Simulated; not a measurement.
# V_N-Pt_Al in AlN (P6_3mc), charge 0, part 2 of 2

Aim: the structure, spin and electronic states of V_N-Pt_Al in AlN (P6_3mc) with charge 0. The model is a cell of 72 host atoms with 1 site emptied and Pt put on another atom's site.

Plane-wave PAW DFT, r2SCAN; relaxation and single points of a defect supercell.

So far: Set-up; Relaxation, r2SCAN.

## Step 2: Relaxation, r2SCAN (continued)

Level of this step: plane-wave PAW DFT, r2SCAN; relaxation of all atoms of a defect supercell; PAW set soft_1.

The steps of the relaxation:

```
step  energy less that of the first step (eV)  largest force component (eV/Å)
   1                                   0.0000                          4.8988
   2                                  -2.7464                          2.0257
   3                                  -3.9304                          1.6505
   4                                  -4.3665                          0.7123
   5                                  -4.5670                          0.8917
   6                                  -4.5443                          0.7279
   7                                  -4.6495                          0.5023
   8                                  -4.6702                          0.1253
   9                                  -4.6717                          0.0262
  10                                  -4.6719                          0.0072
```

Relaxation step 6 was tried and not accepted.

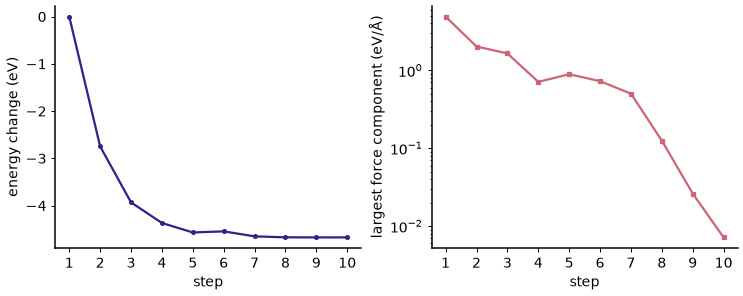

Energy and largest force along the relaxation.

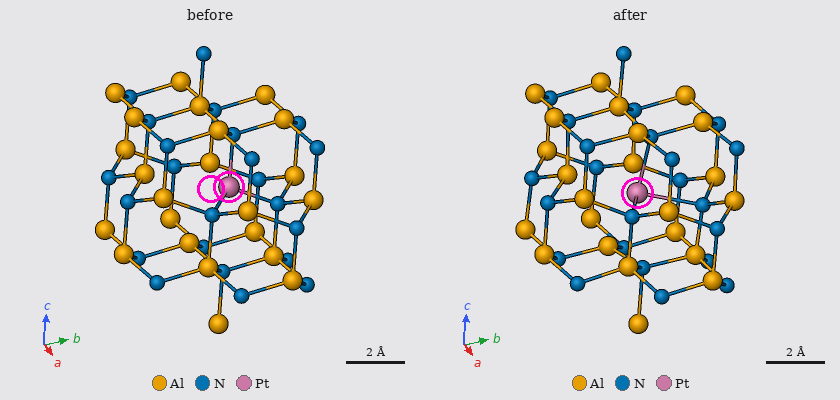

Before and after: the atoms that start within 5 Å of the centre. Pt57, which moves most, is ringed if it is among them. A ring with no atom in it marks the empty centre.

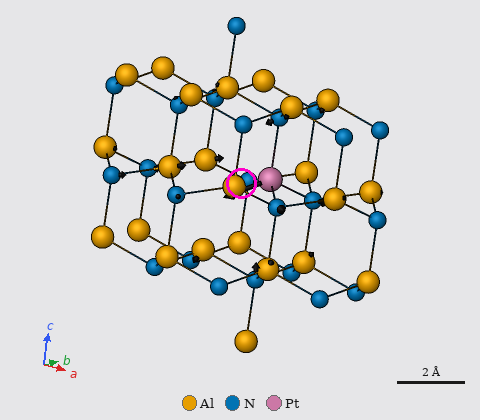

Displacements in the relaxation from the typed sites near the centre, exaggerated, the mean shift taken out; the longest in the cell stands for 0.65 Å. A ring marks the centre wherever it is empty.

The atoms that moved most (Å, from the sites as typed, ahead of the random displacement, the mean shift of all atoms taken out):

```csv
atom,dx,dy,dz,length
Pt57,-0.472,-0.297,-0.327,0.646
N66,0.026,0.179,-0.010,0.181
N58,0.157,-0.049,0.000,0.164
N59,-0.011,-0.009,0.156,0.157
Al26,0.127,0.051,0.039,0.142
Al34,0.108,0.084,0.038,0.142
N63,-0.090,-0.064,-0.076,0.134
Al33,-0.055,-0.026,-0.105,0.121
```

The largest force component ends at 0.0072 eV/Å, within the tolerance of 0.02 eV/Å. The energy fell by 4.67 eV, counted from the randomly displaced start.

The atoms nearest to the centre after the run:

```csv
atom,distance (Å)
Pt57,0.344
N63,2.262
Al34,2.307
Al26,2.308
Al33,2.488
N58,2.555
N66,2.569
N59,2.771
```

## Step 3: Single point on the relaxed structure

Defect states can disperse in a cell of this size, so the energy is taken again at a 2×2×2 shifted mesh, on the relaxed structure. This run also reports how far each state near the gap is spread.

The sampling is now a 2×2×2 shifted mesh.

q0.point/input.yaml

```yaml
crystal:
  checkpoint: "../q0.relax.run"
  host: checkpoint
basis:
  ecutwfc: 500
  xc_grid: 2
hamiltonian:
  xc: r2scan
  pseudopotentials: { kind: paw, paw: { folder: soft_1 } }
kpoints:
  mp_grid: { grid: [2, 2, 2], shift: [0.5, 0.5, 0.5] }
scf:
  occupations: { method: fermi_dirac, width: 0.01 }
  max_iter: 60
output:
  forces: true
  eigenvalues: true
  charged_corrections:
    epsilon: [4.49, 4.49, 4.72]
    static_epsilon: [8.15, 8.15, 9.65]
    defect_position: [0.666667, 0.5, 0.47]
  eigenstates: { localisation: true }
  populations: true
  band_densities: [{ bands: [v1, v1] }, { bands: [c1, c1] }]
  write_density: true
  write_potential: true
  volumetric_format: npy
checkpoint:
  read: "../q0.relax.run"
  write: "../q0.point.run"
  compress: false
  write_wavefunctions: false
  write_every: 100000
```

On the command line:

```sh
dft run input.yaml --threads 4 --pin off --max-ram 15073MiB --backend cpu --events-out ev --progress --plain --runs-dir out
```

Numbers of over 12 decimals in the logs are rounded to 6 here.

The program printed:

```text
[...]
crystal.checkpoint: the structure is that of <dir>, a `relax` run, at its step 10: its result, under r2scan at a charge of 0 e; 71 atoms read, 0 with a starting moment; crystal.structure_sha256 for this input is
[...]
Crystal: 71 atoms, lattice volume = 748.907 Å³
Basis set: ecut = 500 eV, 18913 PW (Γ), exchange–correlation on 144×144×150 points (8 copies of the dense FFT grid, shifted against one another)
Bands: 220, of which v1, the nominal top of the filled ones, is band 149 counted from 1 (148 counted from 0)
Symmetry: 1 space group operations
[...]
k-points: 4 of 8 (time reversal used)
[...]
Stability of the state it starts from, as read at its close in the unpolarized treatment: not read negative (Ritz values of 1 − χ₀K, real part plus size of imaginary part, from 1.2 to 1.8, by its mixing steps under no symmetry)
[...]
SCF iter   8: F=-45029.625964 eV  HF=-45029.625964 eV  |F-HF|=5.09e-11  |Δ(HF+E_count)|=   4.79e-8  Δρ=1.89e-6  dr2=2.47e-8  dr2_τ=3.45e-9  ethr=3.36e-11  ⟨swp⟩=13.2  Hψ=5731  notcnv=0
SCF 1 converged in 8 iterations: F = -45029.625964 eV  dr2 = 2.47e-8
[...]
SCF converged after 8 iterations
Free energy (F): -45029.625964 eV
[...]
Internal energy: -45029.625964 eV  (E = F + TS)
E sigma→0 (E₀):  -45029.625964 eV
Fermi energy:    8.483866 eV
[...]
--- Forces (eV/Å), atoms counted from 1 ---
  atom   1  Al     0.02852397    -0.01117114    -0.05735858
  atom   2  Al    -0.05180401     0.04187127    -0.01528887
  [... 23 atoms left out ...]
  atom  26  Al     0.01328257    -0.02396353     0.01035626
  [... 6 atoms left out ...]
  atom  33  Al     0.00504039    -0.05014017     0.00319134
  atom  34  Al    -0.01057835    -0.02097793    -0.03737382
  [... 1 atom left out ...]
  atom  36  Al     0.01067261    -0.01863540    -0.02001734
  [... 20 atoms left out ...]
  atom  57  Pt    -0.01801175     0.13213726    -0.02784131
  atom  58  N      0.04880282    -0.05384726     0.02114941
  atom  59  N     -0.03637429     0.02526170     0.04937778
  [... 3 atoms left out ...]
  atom  63  N     -0.03548834     0.04841495    -0.01161772
  atom  64  Al     0.02679495    -0.01856378    -0.10369029
  [... 1 atom left out ...]
  atom  66  N      0.11095637    -0.05431360     0.08310967
  [... 5 atoms left out ...]
  max |Σ_I F_I| component: 3.57e-2 eV/Å
--- Band table (eV) ---
[...]
[... further k-points left out ...]
--- Löwdin populations: 71 sites ---
  site symbol       q [e]
     0     Al      1.8677
     1     Al      1.8674
  [... 23 atoms left out ...]
    25     Al      2.1426
  [... 6 atoms left out ...]
    32     Al      2.0369
    33     Al      2.1514
  [... 1 atom left out ...]
    35     Al      1.8916
  [... 20 atoms left out ...]
    56     Pt     17.2779
    57      N      6.0639
    58      N      5.9791
  [... 3 atoms left out ...]
    62      N      5.8770
    63     Al      1.8892
  [... 1 atom left out ...]
    65      N      6.0797
  [... 5 atoms left out ...]
  spilling = 0.008366 (of n_electrons = 298.000000)
--- Band densities, each state counted as filled ---
  window                                       electrons  max residual (eV)  cut levels
  bands: [v1, v1]                               2.000000             2.1e-9           0
  bands: [c1, c1]                               2.000000             1.5e-4           0
```

It took 76 s on 4 threads of Arm Neoverse V2, shared host; peak memory 4 GiB; 4.8 min of CPU time.

Under r2SCAN at a 2×2×2 shifted mesh the largest force component on this structure is 0.13 eV/Å, so it isn't at rest in these settings.

States next to the filling edge at the first k-point, on the run's own zero (eigenstates.tsv). The participation number counts the atoms that a state is spread over, of 71; bands count from 0.

```
spin  band  energy (eV)  occupation  participation  largest share on  share
both   143        6.750        2.00           34.6               N66   0.06
both   144        6.853        2.00           26.0               N66   0.11
both   145        6.965        2.00           12.8              Pt57   0.21
both   146        6.997        2.00           10.4              Pt57   0.25
both   147        7.986        2.00            6.5              Pt57   0.29
both   148        8.167        2.00            5.8              Pt57   0.28
both   149        8.805        0.00            5.2              Pt57   0.38
both   150       12.480        0.00           17.9              Pt57   0.14
both   151       12.526        0.00           19.3              Al33   0.14
both   152       12.908        0.00           21.0              Pt57   0.15
both   153       13.069        0.00           62.2              Al61   0.03
```

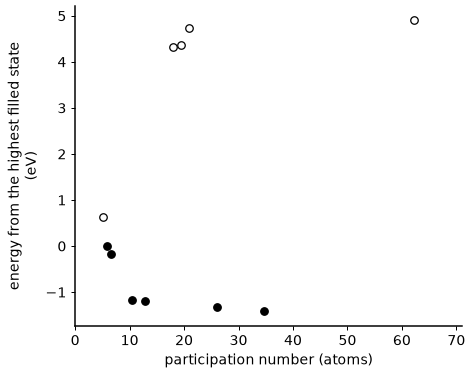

States next to the filling edge at the first k-point: energy against spread. Filled marks are occupied, open marks empty.

Under r2SCAN at the first k-point of a 2×2×2 shifted mesh, the highest filled state is spread over 6 of 71 atoms, and the lowest empty one, 0.64 eV above it, is spread over 5 of 71 atoms.

Valence electrons by atom (Löwdin), nearest atoms first, with the excess over far atoms of the same element, which can also hold differences between inequivalent host sites (the log counts sites from 0):

| atom | distance from the centre (Å) | electrons | excess |
| --- | --- | --- | --- |
| Pt57 | 0.34 | 17.278 | - |
| N63 | 2.26 | 5.877 | -0.190 |
| Al34 | 2.31 | 2.151 | 0.286 |
| Al26 | 2.31 | 2.143 | 0.277 |
| Al33 | 2.49 | 2.037 | 0.172 |
| N58 | 2.55 | 6.064 | -0.003 |
| N66 | 2.57 | 6.080 | 0.012 |
| N59 | 2.77 | 5.979 | -0.088 |

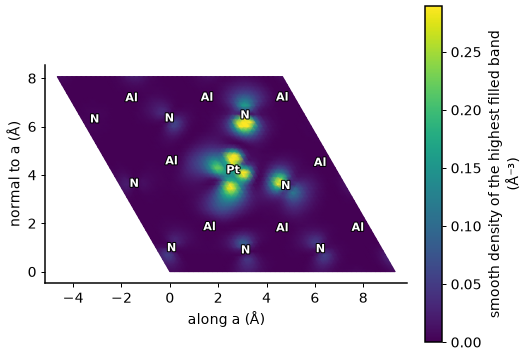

Smooth density of the highest filled band in the ab plane at fractional z = 0.470, through the centre, with atoms of Al and N and Pt within 0.45 Å of it.

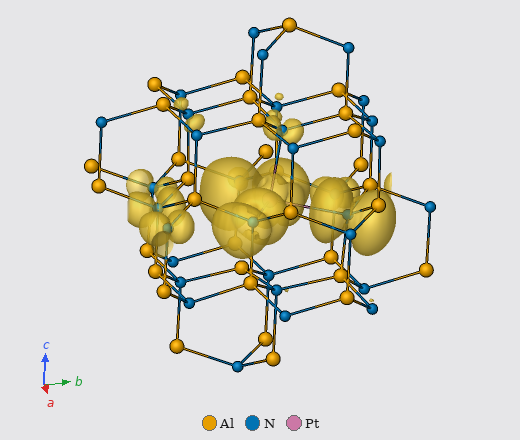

Surface of smooth density of the highest filled band = 0.017 Å⁻³, which holds about 70 % of the integral of its size. Atoms within 5.5 Å of the centre are drawn.

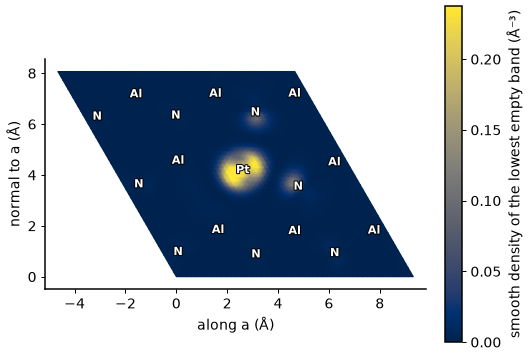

Smooth density of the lowest empty band in the ab plane at fractional z = 0.470, through the centre, with atoms of Al and N and Pt within 0.45 Å of it.

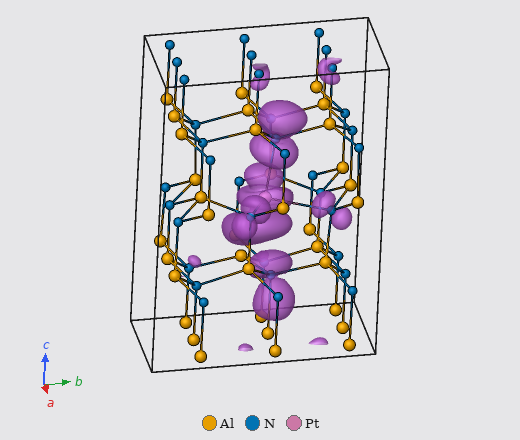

Surface of smooth density of the lowest empty band = 0.023 Å⁻³, which holds about 70 % of the integral of its size.

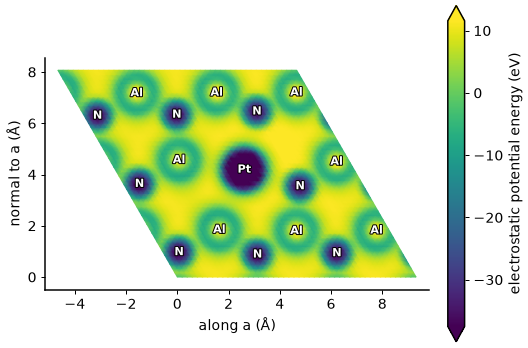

Electrostatic potential energy in the ab plane at fractional z = 0.470, through the centre, with atoms of Al and N and Pt within 0.45 Å of it. With pseudopotentials it is smooth inside the atoms' cores, unlike the true potential.

## Step 4: Outcome

```
charge                                                                 : 0
total moment                                                           : none, the run has no spin polarisation
energy over the lowest state of this charge, uncorrected               : 0.06 eV
energy gained in the first finished relaxation of this state as set up : 4.67 eV, from the randomly displaced start
largest displacement from the ideal sites                              : 0.65 Å
atoms nearest to the centre                                            : Pt 0.34, N 2.26, Al 2.31, Al 2.31, Al 2.49, N 2.55, N 2.57 Å
highest filled state at the first k-point                              : spread over 6 of 71 atoms
lowest empty state at the first k-point                                : 0.64 eV above it, spread over 5 of 71 atoms
```

In words: At charge 0 the cell relaxes by 4.67 eV from its start (a figure that depends in part on that start) in its first finished relaxation; after the last one (r2SCAN) atoms stand up to 0.65 Å from the ideal sites; at the first k-point the highest filled state is spread over 6 of 71 atoms and the lowest empty one lies 0.64 eV above it. place-levels (r2SCAN) holds charge 0 at 2 μB (lowest) and 0 μB (0.06 eV over the lowest), and puts (+1/0) at 0.77 eV and (0/−1) at 1.43 eV above the valence top, with a gap of 4.88 eV. Another run of this charge, with another spin or start, lies 0.06 eV lower under r2SCAN at a 2×2×2 shifted mesh, a margin that sampling or further relaxation can turn. The energy fell by 4.672 eV from the randomly displaced start; against the sites as typed, Pt57 ends farthest off, by 0.65 Å, once the mean shift is taken out. Keep in mind: r2SCAN makes the gap too small and tends to spread out bound carriers; spin–orbit coupling, which can matter with heavy atoms, is left out; force components of up to 0.13 eV/Å remain in a run at the final settings.

[Logs are printed without paths, hosts, clocks, repeated set-up lines and the standing remarks that a program may print on its own settings, such as how far it seeks lower states.]

[Hosts, paths, dates, database ids (printed as entryN), source tags and the programs' standing remarks are cut or masked in the printed files.]

[A defect's name tells the site on which it was built; relaxed atoms can leave that site.]

[For some hosts the program warned that the k-mesh of the response run may be too coarse for force constants and the static dielectric constant; such warnings are not shown here.]
